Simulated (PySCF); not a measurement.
## Energy of Sn along an even scaling of the cell

System: Sn (2 atoms in the cell).
Method: Kohn-Sham DFT of a periodic cell in Gaussian orbitals, PBEsol, DZVP-MOLOPT-SR/GTH-PBE, no spin polarisation (PySCF 2.14.0).

The 7 runs differ only in the geometry, by an even scaling of the cell at fixed fractional positions. The structure derives from a Materials Project entry.

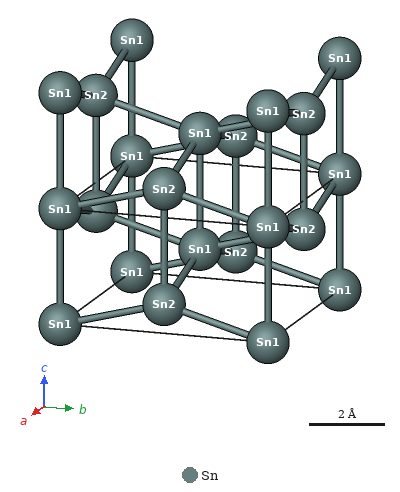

Figure 1. The structure of run 4 (ball-and-stick view of the cell 2 times as large as that of the calculation, set on its symmetry axes, repeated 1 × 1 × 2, seen slightly off an axis; atoms are numbered from 1 in the order of the input). An atom can appear more than once, as a periodic image.

### Input file of run 4
```python
import json
import numpy as np
from pyscf.pbc import gto, scf, dft, df

cell = gto.Cell()
cell.basis = 'DZVP-MOLOPT-SR-GTH-q4'
cell.pseudo = 'GTH-PBE-q4'
cell.fromfile('Sn.cif')
cell.ke_cutoff = 50  # hartree
cell.exp_to_discard = 0.02
cell.precision = 1e-08
cell.space_group_symmetry = True
cell.symmorphic = False
cell.max_memory = 5880  # MB
cell.verbose = 4
cell.build()

res = {}
kpts = cell.make_kpts([7, 7, 7], space_group_symmetry=True, time_reversal_symmetry=True)
cell.space_group_symmetry = False  # the mesh holds the operations; no search on the supercells of the integral code
mf = dft.KRKS(cell, kpts, xc='pbesol')
mf = mf.multigrid_numint()
mf = mf.smearing(sigma=0.00183747, method='fermi')  # hartree
mf.conv_tol = 1e-07
mf.max_cycle = 60

mf.kernel()
res.update(converged=bool(mf.converged), e_tot=mf.e_tot, nelec=cell.nelectron, nao=cell.nao, mesh=list(map(int, cell.mesh)), a=cell.lattice_vectors().tolist(), coords=cell.atom_coords().tolist(),
           mo_energy=[np.real(x).tolist() for x in mf.mo_energy], mo_occ=[np.real(x).tolist() for x in mf.mo_occ])
res.update(e_free=mf.e_free, e_zero=mf.e_zero)
res.update(kpts=kpts.kpts_scaled_ibz.tolist(), weights=kpts.weights_ibz.tolist())
res['parts'] = {k: float(np.real(v)) for k, v in mf.scf_summary.items() if np.isscalar(v)}
json.dump(res, open('results.json', 'w'))
if not mf.converged:
    raise SystemExit('SCF not converged')

print('levels (eV)')
for i, kp in enumerate(res['kpts'][:40]):
    print('k %7.4f %7.4f %7.4f  ' % tuple(kp), ' '.join('%.3f' % (x * 27.211386) for x in res['mo_energy'][i][:9]))

mf = mf.to_khf()  # unfold to the whole mesh
kpts = mf.kpts
# Mulliken populations
dm, s = np.asarray(mf.make_rdm1()), np.asarray(mf.get_ovlp())
sites = cell.aoslice_by_atom()[:, 2:]
tot = np.einsum('kij,kji->i', dm, s).real / len(kpts)
res['mulliken'] = [cell.atom_charge(i) - tot[a0:a1].sum() for i, (a0, a1) in enumerate(sites)]
print('Mulliken charges', np.round(res['mulliken'], 5))
res['done'] = True
json.dump(res, open('results.json', 'w'))
```

### File Sn.cif of run 4
```
data_Sn
_cell_length_a 4.45495439
_cell_length_b 4.45495439
_cell_length_c 4.45495439
_cell_angle_alpha 97.40468633
_cell_angle_beta 97.40468633
_cell_angle_gamma 137.92314353
_space_group_name_H-M_alt 'P1'
_space_group_name_Hall 'P 1'
_space_group_IT_number 1
loop_
_space_group_symop_operation_xyz
'x,y,z'
loop_
_atom_site_label
_atom_site_type_symbol
_atom_site_symmetry_multiplicity
_atom_site_Wyckoff_symbol
_atom_site_fract_x
_atom_site_fract_y
_atom_site_fract_z
_atom_site_occupancy
Sn1 Sn 1 a 0.0000000000 0.0000000000 0.0000000000 1
Sn2 Sn 1 a 0.7500000000 0.2500000000 0.5000000000 1
```

Command:
```bash
OMP_NUM_THREADS=4 python -u run.py > log
```

Lattice vectors (Å) and fractional positions of run 4:
```
  -2.940140    2.940140    1.599302
   2.940140   -2.940140    1.599302
   2.940140    2.940140   -1.599302
Sn  0.000000  0.000000  0.000000
Sn  0.750000  0.250000  0.500000
```

Run 2 has the same physical settings and fractional positions; its lattice vectors (Å) are:
```
  -2.900404    2.900404    1.577687
   2.900404   -2.900404    1.577687
   2.900404    2.900404   -1.577687
```

### Results, with one run withheld

| run | volume per atom (Å³) | free energy per atom, from the lowest run given (meV) |
| --- | --- | --- |
| 1 | 25.991 | 42.89 |
| 2 | 26.544 | ? |
| 3 | 27.097 | 12.83 |
| 4 | 27.650 | 4.72 |
| 5 | 28.203 | 0.57 |
| 6 | 28.756 | 0.00 |
| 7 | 29.309 | 2.64 |

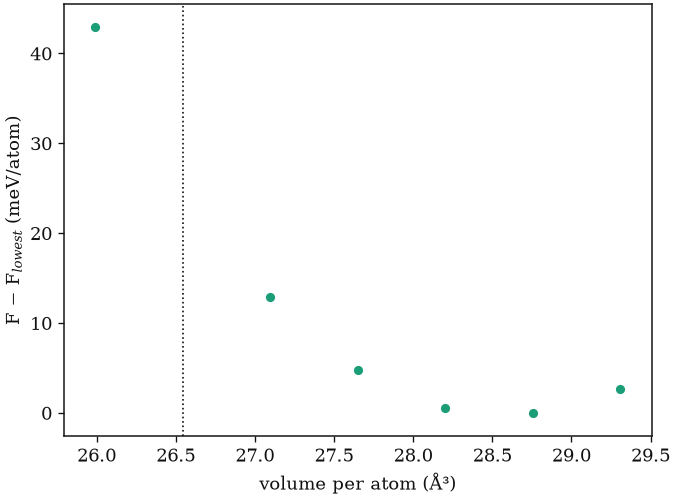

Figure 2. Free energy per atom of the runs given; the dotted line marks run 2.

Estimate the energy of run 2 from the others.

A cubic polynomial in V^(−2/3) (the Birch–Murnaghan form), fitted to the 6 runs given, misses them by at most 0.01 meV per atom. With x = V^(−2/3) − 0.10897 Å⁻², it reads F = 3.2179 + 3459.3 x + 8.8449e+05 x² + 2.2566e+06 x³ (meV per atom). At run 2 it gives 25.39 meV per atom, and the run itself gives 25.38. The fit has its minimum at 28.571 Å³ per atom, where V d²F/dV² gives 49.7 GPa. Cell shape and fractional positions are held, so this is the stiffness under even scaling; the relaxed bulk modulus wasn't computed.

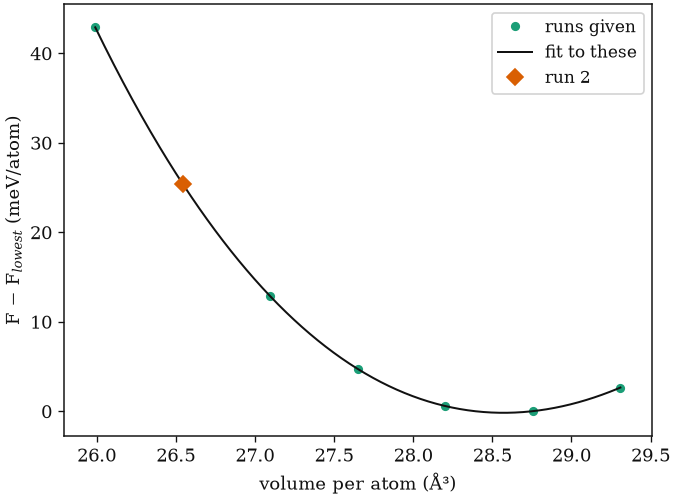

Figure 3. The fit and the withheld run.

### Output, shortened to warnings, some set-up lines, iterations and results (run 2)
```
k-points in IBZ                         weights
[...]
cycle= 1 E= -6.96704482996139  delta_E= -0.0704  |g|= 0.0914  |ddm|= 13.2
cycle= 2 E= -6.96724635001772  delta_E= -0.000202  |g|= 0.0083  |ddm|= 0.68
cycle= 3 E= -6.96724947282387  delta_E= -3.12e-06  |g|= 0.000549  |ddm|= 0.0578
cycle= 4 E= -6.96724947084438  delta_E= 1.98e-09  |g|= 3.62e-05  |ddm|= 0.00522
    sigma = 0.00183747  Optimized mu = 0.24649922348  entropy = 0.17944705183
nelec by numeric integration = 8.000000000013268
    Total E(T) = -6.96724947199047  Free energy = -6.9675792005648  E0 = -6.96741433627763
Extra cycle  E= -6.96724947199047  delta_E= -1.15e-09  |g|= 9.55e-06  |ddm|= 0.000406
converged SCF energy = -6.96724947199047
levels (eV)
k  0.0000  0.0000  0.0000   -4.522 3.200 4.717 4.717 9.573 13.508 13.508 14.029 14.197
k  0.5714  0.0000  0.4286   -0.957 1.998 4.243 5.455 5.617 9.190 9.903 11.388 14.198
k  0.5714  0.4286  0.0000   -2.876 -1.588 6.637 7.789 8.074 9.154 13.622 13.694 16.566
k  0.5714  0.4286  0.5714   -1.387 -0.781 1.798 2.420 12.245 12.274 15.825 16.555 20.137
k  0.5714  0.5714  0.4286   -0.652 -0.502 2.037 2.037 8.019 14.442 16.390 16.390 19.559
k  0.7143  0.0000  0.2857   -2.910 2.602 4.965 6.514 7.875 8.740 10.963 11.119 13.225
k  0.7143  0.2857  0.0000   -3.797 0.028 5.581 6.696 9.848 10.826 13.305 13.783 13.994
k  0.7143  0.2857  0.5714   -2.170 -1.017 2.789 3.990 12.310 12.557 13.560 14.738 18.456
k  0.7143  0.2857  0.7143   -3.064 -0.037 2.523 5.696 11.165 12.936 13.144 15.081 15.371
k  0.7143  0.4286  0.4286   -1.042 -0.938 2.806 2.856 8.217 13.734 15.422 15.491 18.686
k  0.7143  0.4286  0.5714   -1.952 -0.206 2.404 4.192 8.414 13.255 14.155 15.307 18.100
k  0.7143  0.5714  0.4286   -0.257 0.406 3.097 3.574 4.778 11.051 13.618 14.418 18.568
k  0.7143  0.5714  0.7143   -1.448 -0.200 4.994 6.181 7.393 8.325 11.442 12.489 15.584
k  0.7143  0.7143  0.2857   0.024 2.116 3.179 4.499 4.499 8.587 11.242 11.242 15.871
k  0.7143  0.7143  0.5714   0.189 0.964 2.595 5.502 7.154 7.549 11.908 12.052 15.330
k  0.8571  0.0000  0.1429   -4.126 2.763 4.732 5.947 10.389 10.876 11.459 12.570 13.274
k  0.8571  0.0000  0.5714   -1.926 -1.909 6.607 6.779 9.427 9.431 10.271 11.367 19.003
k  0.8571  0.0000  0.7143   -3.022 -0.471 5.543 8.147 8.343 10.127 10.848 11.794 15.445
k  0.8571  0.1429 -0.0000   -4.343 1.860 4.935 5.661 10.592 11.867 12.592 14.055 14.316
k  0.8571  0.1429  0.5714   -2.696 -1.429 4.705 6.054 10.083 11.479 13.305 13.402 17.122
k  0.8571  0.1429  0.7143   -3.613 0.099 3.832 7.801 8.800 12.909 13.478 13.778 13.806
k  0.8571  0.1429  0.8571   -4.161 1.469 3.799 7.289 9.895 11.339 13.861 13.919 13.927
k  0.8571  0.2857  0.4286   -1.608 -1.553 4.495 4.612 8.803 11.849 12.829 13.298 18.512
k  0.8571  0.2857  0.5714   -2.658 -0.247 3.548 6.036 8.988 11.141 12.599 13.997 16.126
k  0.8571  0.2857  0.7143   -3.391 0.920 3.436 7.845 9.195 9.989 12.378 13.197 14.333
k  0.8571  0.2857  0.8571   -3.760 1.229 4.806 7.246 9.707 10.868 11.531 12.233 12.931
k  0.8571  0.4286  0.4286   -0.951 0.176 3.861 4.658 5.729 9.693 13.325 13.874 17.215
[...]
```

Cost: 6 of the runs behind this (PySCF; inputs of 2 atoms) took 8.6 to 10 min of wall time each (median 9.3 min), on 4 threads of AMD EPYC (Zen 3). The hosts were shared with other jobs, which can slow a run.
